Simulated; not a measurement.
Run report: Zr3N, geometry relaxation (part 1 of 2)

The run: geometry relaxation of Zr3N (P6₃22, 8 atoms in the cell). Method and program: DFT r2SCAN, scalar-relativistic, plane waves, PAW, no spin polarisation.

The structure was made by swapping elements on the sites of another compound; it need not be a known phase. It belongs to a series of runs on one base structure; here: O -> N on all its sites, cell and atoms relaxed.

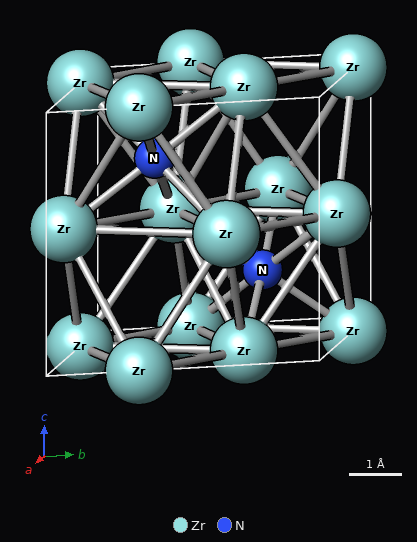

The structure as given in the input (ball-and-stick view of the cell of the calculation, seen slightly off an axis). An atom can appear more than once, as a periodic image. Near neighbours in the periodic cell (some may lie outside the picture): Zr has 2 N at 2.29 Å and 12 Zr at 3.18 to 3.35 Å; N has 6 Zr at 2.29 Å.

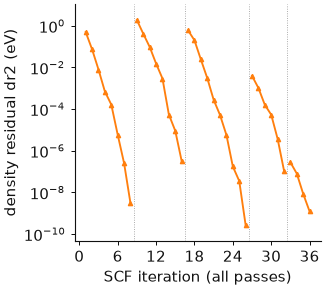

Convergence of the self-consistent field: density residual dr2 against the SCF iteration. The dotted lines part the SCF passes of the relaxation: geometry steps, rejected trials and re-solves on a re-selected basis. The 5 passes take 4 to 10 iterations each, 36 in all.

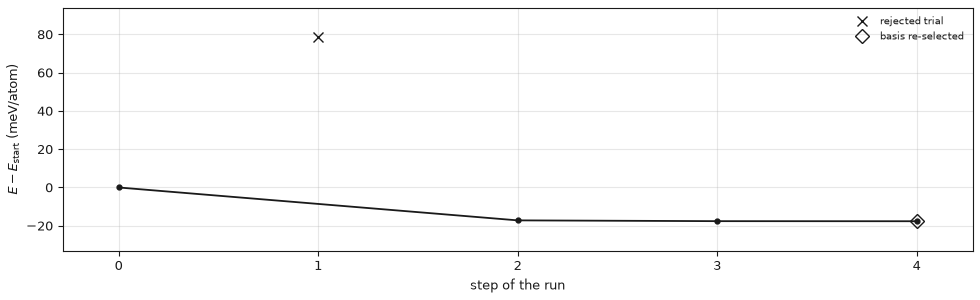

Progress of the relaxation, step by step (the first geometry is step 0 here and step 1 in the log).

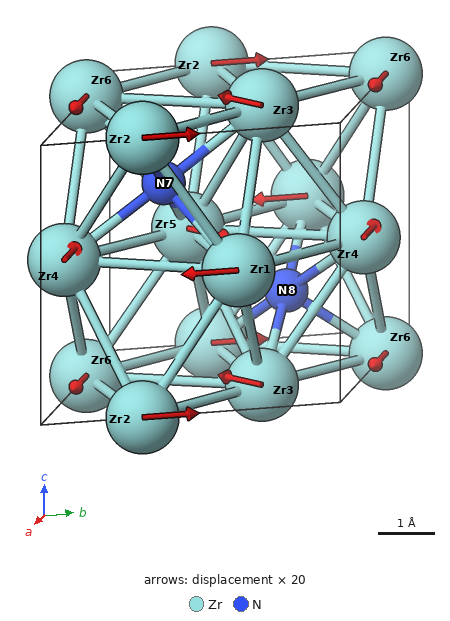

The starting structure with the displacements (without the part carried along by the change of the cell) as red arrows, magnified 20 times (ball-and-stick view of the cell of the calculation, seen slightly off an axis). After 3 geometry steps the energy has fallen by 17.6 meV per atom. Largest force component: 0.81 eV/Å at the start, 0.00081 eV/Å at the end. Pressure: −1.38 GPa at the start and −0.32 GPa at the end. The line search rejected the trial step at point 1 (counted from 0) and went back. The largest moves relative to the cell, 0.055 Å, are those of Zr1, Zr2, Zr3, Zr4, Zr5 and Zr6. N stays in place. The drawn cell changes as follows: a = b 5.684 → 5.670 Å (−0.2 %), c 5.225 → 5.270 Å (+0.9 %); the volume changes by +0.4 %. Among the contacts that change: Zr1–Zr4 3.346 → 3.433 Å, Zr1–Zr3 3.249 → 3.297 Å, Zr1–Zr2 3.184 → 3.139 Å, Zr1–N7 2.286 → 2.268 Å. Among the angles that change: Zr1–N8–Zr6 90.6° → 93.3°, Zr1–N8–Zr3 178.4° → 176.0°. The space group stays P6_322 (No. 182). A last SCF at the same geometry on a re-selected plane-wave basis shifts the energy by next to nothing (0.0 meV per atom). (Atoms are counted from 1 in the order of the input.)

These pictures come from the run below.

Input:
```yaml
crystal:
  lattice:
    - [5.6836608358, 0.0, 0.0]
    - [-2.8418304179, 4.9221946703, 0.0]
    - [0.0, 0.0, 5.2248774198]
  atoms:
    - { symbol: Zr, position: [0.0, 0.6601601134, 0.5] }
    - { symbol: Zr, position: [0.0, 0.3398398866, 0.0] }
    - { symbol: Zr, position: [0.6601601134, 0.6601601134, 0.0] }
    - { symbol: Zr, position: [0.6601601134, 0.0, 0.5] }
    - { symbol: Zr, position: [0.3398398866, 0.3398398866, 0.5] }
    - { symbol: Zr, position: [0.3398398866, 0.0, 0.0] }
    - { symbol: "N", position: [0.6666666667, 0.3333333333, 0.75] }
    - { symbol: "N", position: [0.3333333333, 0.6666666667, 0.25] }
basis:
  ecutwfc: 500
kpoints:
  mp_grid: { grid: [6, 6, 4] }
hamiltonian:
  xc: r2scan
scf:
  occupations: { method: gaussian, width: 0.1 }
output:
  forces: true
  stress: true
  eigenvalues: true
relax:
  adjacent_minimum: "off"
  f_tol: 0.05
  max_steps: 60
  cell: { stress_tol: 0.5 }
```

Command:
```bash
dft run input.yaml --threads 2 --pin off --max-ram 5120MiB --backend cpu --events-out ev --progress --plain --runs-dir out
```

Output:
```
Engine: dft, aarch64-unknown-linux-gnu
Pseudopotentials: kind: paw
Pseudopotential: Zr, paw, valence charge 12, recommended cutoff 500 eV (meta_gga), Zr.paw
Pseudopotential: N, paw, valence charge 5, recommended cutoff 500 eV (meta_gga), N.paw
Functional definition: r2SCAN
  parameter k0 = 0.174
  parameter k1 = 0.065
  parameter a1 = 4.9479
  exchange = r2scan_x(k0 = k0, k1 = k1, a1 = a1)
  correlation = r2scan_c
Crystal: 8 atoms, lattice volume = 146.172 Å³
Basis set: ecut = 500 eV, 3709 PW (Γ), exchange–correlation on 180×180×160 points (64 copies of the dense FFT grid, shifted against one another)
Bands: 50, of which v1, the nominal top of the filled ones, is band 41 counted from 1 (40 counted from 0)
Symmetry: 12 space group operations
Space group: P6322 (ITA 182), of the structure as read, at distance tolerance 5.3e-5 Å
k-points: 21 of 144 (time reversal used)
Non-local potential: Zr, projectors of the file, l = 0: 3, l = 1: 2, l = 2: 2, l = 3: 2
Non-local potential: N, projectors of the file, l = 0: 2, l = 1: 2, l = 2: 1
PAW form: soft (Blöchl's): semilocal exchange-correlation on the pseudo side does not see the compensation charge
PAW frozen core: Zr, regenerated for the run's functional (the file was generated under x = pbe(κ = 0.804, μ = 0.2195149727645171), c = pbe(β = 0.06672455060314922))
PAW frozen core: N, regenerated for the run's functional (the file was generated under x = pbe(κ = 0.804, μ = 0.2195149727645171), c = pbe(β = 0.06672455060314922))
PAW one-centre angular grid: Zr, 590 points (default); XC on 160 Gauss nodes
PAW one-centre angular grid: N, 302 points (default); XC on 160 Gauss nodes
Initial density: superposition of atomic densities (neutral atoms: chi_scale 0, normalization atom), corrected by the library's trained network
Initial wavefunctions: pseudopotential atomic-orbital guess
Functional: x = r2scan, c = r2scan; τ floored in thin density (d = 2e-4 eV/Å³)
SCF iter   1: F=—  HF=-25947.846030 eV  |F-HF|=—  |Δ(HF+E_count)|=         —  Δρ=1.55e-2  dr2=4.91e-1  dr2_τ=3.06e-1  ethr=1.77e-3  ⟨swp⟩=5.5  Hψ=4156  notcnv=0
preconditioner: auto → Kerker (q_TF=auto, 2.478 Å⁻¹)  [metal: Δε(μ)=0.085 eV  Ē_g=5.959 eV  σ=0.100 eV  W_gap=0.43  n_scr=28 (ndim 8)  ℏωp=17.9 eV  f_vac=0.000  D(μ)=4.27/eV (n_scr^D=26)]
SCF iter   2: F=—  HF=-25948.029398 eV  |F-HF|=—  |Δ(HF+E_count)|=   1.83e-1  Δρ=7.17e-3  dr2=7.23e-2  dr2_τ=9.48e-3  ethr=5.99e-4  ⟨swp⟩=2.0  Hψ=1707  notcnv=0  defer=57
SCF iter   3: F=—  HF=-25948.029645 eV  |F-HF|=—  |Δ(HF+E_count)|=   2.48e-4  Δρ=2.98e-3  dr2=7.78e-3  dr2_τ=6.32e-4  ethr=8.82e-5  ⟨swp⟩=2.2  Hψ=1454  notcnv=0  defer=57
SCF iter   4: F=—  HF=-25948.032812 eV  |F-HF|=—  |Δ(HF+E_count)|=   3.17e-3  Δρ=7.00e-4  dr2=6.82e-4  dr2_τ=3.07e-5  ethr=9.49e-6  ⟨swp⟩=2.5  Hψ=1645  notcnv=0  defer=57
SCF iter   5: F=—  HF=-25948.033137 eV  |F-HF|=—  |Δ(HF+E_count)|=   3.25e-4  Δρ=2.63e-4  dr2=1.61e-4  dr2_τ=8.09e-6  ethr=8.32e-7  ⟨swp⟩=2.8  Hψ=1985  notcnv=0  defer=57
SCF iter   6: F=—  HF=-25948.033116 eV  |F-HF|=—  |Δ(HF+E_count)|=   2.15e-5  Δρ=4.83e-5  dr2=5.82e-6  dr2_τ=1.67e-7  ethr=1.96e-7  ⟨swp⟩=2.0  Hψ=1311  notcnv=0  defer=57
SCF iter   7: F=—  HF=-25948.033155 eV  |F-HF|=—  |Δ(HF+E_count)|=   3.92e-5  Δρ=1.03e-5  dr2=2.47e-7  dr2_τ=6.39e-9  ethr=7.10e-9  ⟨swp⟩=2.1  Hψ=1462  notcnv=0  defer=57
SCF iter   8: F=-25948.033155 eV  HF=-25948.033155 eV  |F-HF|=2.34e-9  |Δ(HF+E_count)|=   1.86e-8  Δρ=1.71e-6  dr2=2.94e-9  dr2_τ=5.02e-10  ethr=1.22e-10  ⟨swp⟩=10.1  Hψ=3961  notcnv=0
SCF 1 converged in 8 iterations: F = -25948.033155 eV  dr2 = 2.94e-9
  greatest PAW one-centre occupation: 0.989 electrons in one spin orbital (limit 2), on the Zr atom at site 3 (counted from 0), in its partial waves of l = 1
relax step   1: F+E_penalty+E_count = -25948.03315478 eV  Δ(F+E_penalty+E_count) = +0.000e0 eV  max|allowed force component| = 8.148e-1 eV/Å  Δτ_max = 0.0000 Å  P = -1.385 GPa  Ω = 146.172 Å³  (8 SCF iters, dr2 threshold 1.00e-7 eV, accepted)
Crystal: 8 atoms, lattice volume = 153.239 Å³
Basis set: ecut = 500 eV, 3883 PW (Γ), exchange–correlation on 180×180×160 points (64 copies of the dense FFT grid, shifted against one another)
Initial density: handed on by an earlier stage of this run
Initial wavefunctions: those handed on with the density
iter 1 solved again at ethr=2.28e-3 eV; its pass at ethr=3.10e-3 eV (dr2=1.87e0 eV) is discarded
SCF iter   1: F=—  HF=-25945.322061 eV  |F-HF|=—  |Δ(HF+E_count)|=         —  Δρ=2.04e-2  dr2=1.85e0  dr2_τ=1.43e1  ethr=2.28e-3  ⟨swp⟩=1.0  Hψ=6089  notcnv=0
preconditioner: auto → Kerker (q_TF=auto, 2.458 Å⁻¹)  [metal: Δε(μ)=0.109 eV  Ē_g=6.013 eV  σ=0.100 eV  W_gap=0.48  n_scr=28 (ndim 8)  ℏωp=17.5 eV  f_vac=0.000  D(μ)=3.59/eV (n_scr^D=20)]
SCF iter   2: F=—  HF=-25947.483974 eV  |F-HF|=—  |Δ(HF+E_count)|=    2.16e0  Δρ=1.01e-2  dr2=4.06e-1  dr2_τ=1.09e-2  ethr=2.26e-3  ⟨swp⟩=2.9  Hψ=1941  notcnv=0
SCF iter   3: F=—  HF=-25947.425795 eV  |F-HF|=—  |Δ(HF+E_count)|=   5.82e-2  Δρ=3.89e-3  dr2=9.49e-2  dr2_τ=4.23e-3  ethr=4.95e-4  ⟨swp⟩=2.0  Hψ=1509  notcnv=0  defer=48
SCF iter   4: F=—  HF=-25947.406286 eV  |F-HF|=—  |Δ(HF+E_count)|=   1.95e-2  Δρ=2.03e-3  dr2=1.51e-2  dr2_τ=1.35e-3  ethr=1.16e-4  ⟨swp⟩=2.0  Hψ=1277  notcnv=0  defer=48
SCF iter   5: F=—  HF=-25947.404039 eV  |F-HF|=—  |Δ(HF+E_count)|=   2.25e-3  Δρ=1.07e-3  dr2=2.88e-3  dr2_τ=1.30e-4  ethr=1.84e-5  ⟨swp⟩=2.0  Hψ=1332  notcnv=0  defer=48
SCF iter   6: F=—  HF=-25947.403907 eV  |F-HF|=—  |Δ(HF+E_count)|=   1.32e-4  Δρ=1.90e-4  dr2=5.35e-5  dr2_τ=4.05e-6  ethr=3.51e-6  ⟨swp⟩=3.0  Hψ=1764  notcnv=0  defer=48
SCF iter   7: F=—  HF=-25947.403987 eV  |F-HF|=—  |Δ(HF+E_count)|=   8.01e-5  Δρ=5.16e-5  dr2=8.87e-6  dr2_τ=2.47e-7  ethr=6.53e-8  ⟨swp⟩=2.0  Hψ=1448  notcnv=0  defer=49
SCF iter   8: F=-25947.403989 eV  HF=-25947.403989 eV  |F-HF|=1.73e-7  |Δ(HF+E_count)|=   1.93e-6  Δρ=1.25e-5  dr2=3.15e-7  dr2_τ=1.36e-8  ethr=9.76e-10  ⟨swp⟩=9.8  Hψ=5577  notcnv=0
SCF 2 converged in 8 iterations: F = -25947.403989 eV  dr2 = 3.15e-7
  greatest PAW one-centre occupation: 0.989 electrons in one spin orbital (limit 2), on the Zr atom at site 5 (counted from 0), in its partial waves of l = 1
relax step   2: F+E_penalty+E_count = -25947.40398876 eV  Δ(F+E_penalty+E_count) = +6.292e-1 eV  max|allowed force component| = 1.560e0 eV/Å  Δτ_max = 0.1997 Å  P = -0.631 GPa  Ω = 153.239 Å³  energy of the carried Pulay correction = -4.068e-3 eV  (8 SCF iters, dr2 threshold 8.00e-7 eV, rejected (line search))
Crystal: 8 atoms, lattice volume = 146.138 Å³
Basis set: ecut = 500 eV, 3721 PW (Γ), exchange–correlation on 180×180×160 points (64 copies of the dense FFT grid, shifted against one another)
iter 1 solved again at ethr=7.14e-4 eV; its pass at ethr=3.10e-3 eV (dr2=5.86e-1 eV) is discarded
SCF iter   1: F=—  HF=-25947.350959 eV  |F-HF|=—  |Δ(HF+E_count)|=         —  Δρ=1.23e-2  dr2=5.93e-1  dr2_τ=6.55e0  ethr=7.14e-4  ⟨swp⟩=1.0  Hψ=5568  notcnv=0
preconditioner: auto → Kerker (q_TF=auto, 2.478 Å⁻¹)  [metal: Δε(μ)=0.084 eV  Ē_g=5.808 eV  σ=0.100 eV  W_gap=0.44  n_scr=28 (ndim 8)  ℏωp=17.9 eV  f_vac=0.000  D(μ)=2.50/eV (n_scr^D=20)]
SCF iter   2: F=—  HF=-25948.207104 eV  |F-HF|=—  |Δ(HF+E_count)|=   8.56e-1  Δρ=7.52e-3  dr2=1.97e-1  dr2_τ=3.69e-3  ethr=7.14e-4  ⟨swp⟩=2.1  Hψ=2103  notcnv=0
SCF iter   3: F=—  HF=-25948.173619 eV  |F-HF|=—  |Δ(HF+E_count)|=   3.35e-2  Δρ=2.18e-3  dr2=2.37e-2  dr2_τ=3.66e-3  ethr=2.40e-4  ⟨swp⟩=2.0  Hψ=1443  notcnv=0  defer=11
SCF iter   4: F=—  HF=-25948.170594 eV  |F-HF|=—  |Δ(HF+E_count)|=   3.03e-3  Δρ=1.34e-3  dr2=3.02e-3  dr2_τ=1.53e-4  ethr=2.89e-5  ⟨swp⟩=2.0  Hψ=1313  notcnv=0  defer=11
SCF iter   5: F=—  HF=-25948.170618 eV  |F-HF|=—  |Δ(HF+E_count)|=   2.44e-5  Δρ=4.28e-4  dr2=2.74e-4  dr2_τ=5.66e-5  ethr=3.68e-6  ⟨swp⟩=2.1  Hψ=1425  notcnv=0  defer=11
SCF iter   6: F=—  HF=-25948.170613 eV  |F-HF|=—  |Δ(HF+E_count)|=   5.61e-6  Δρ=1.92e-4  dr2=5.05e-5  dr2_τ=5.01e-6  ethr=3.34e-7  ⟨swp⟩=2.0  Hψ=1311  notcnv=0  defer=11
SCF iter   7: F=—  HF=-25948.170631 eV  |F-HF|=—  |Δ(HF+E_count)|=   1.84e-5  Δρ=4.91e-5  dr2=5.55e-6  dr2_τ=3.16e-7  ethr=6.16e-8  ⟨swp⟩=2.9  Hψ=1851  notcnv=0  defer=11
SCF iter   8: F=—  HF=-25948.170680 eV  |F-HF|=—  |Δ(HF+E_count)|=   4.91e-5  Δρ=1.16e-5  dr2=1.71e-7  dr2_τ=2.79e-8  ethr=6.77e-9  ⟨swp⟩=2.9  Hψ=1749  notcnv=0  defer=11
SCF iter   9: F=—  HF=-25948.170680 eV  |F-HF|=—  |Δ(HF+E_count)|=   4.77e-8  Δρ=4.39e-6  dr2=3.45e-8  dr2_τ=1.89e-9  ethr=2.08e-10  ⟨swp⟩=2.7  Hψ=1792  notcnv=0  defer=11
SCF iter  10: F=-25948.170680 eV  HF=-25948.170680 eV  |F-HF|=1.16e-10  |Δ(HF+E_count)|=   6.08e-9  Δρ=4.28e-7  dr2=2.62e-10  dr2_τ=1.35e-11  ethr=9.76e-12  ⟨swp⟩=7.9  Hψ=4347  notcnv=0
SCF 3 converged in 10 iterations: F = -25948.170680 eV  dr2 = 2.62e-10
relax step   3: F+E_penalty+E_count = -25948.17068021 eV  Δ(F+E_penalty+E_count) = -1.375e-1 eV  max|allowed force component| = 1.367e-1 eV/Å  Δτ_max = 0.0633 Å  P = +0.570 GPa  Ω = 146.138 Å³  energy of the carried Pulay correction = +1.963e-5 eV  (10 SCF iters, accepted)
Crystal: 8 atoms, lattice volume = 146.732 Å³
iter 1 solved again at ethr=5.31e-6 eV; its pass at ethr=3.10e-3 eV (dr2=4.35e-3 eV) is discarded
```

Time and hardware: the r2SCAN cell relaxation behind this (8 atoms in its input) needed 62 s of wall time on 2 threads of Arm Neoverse V2, with a peak memory of 0.76 GiB. The host was shared, so the time is rough. The program was a development build.
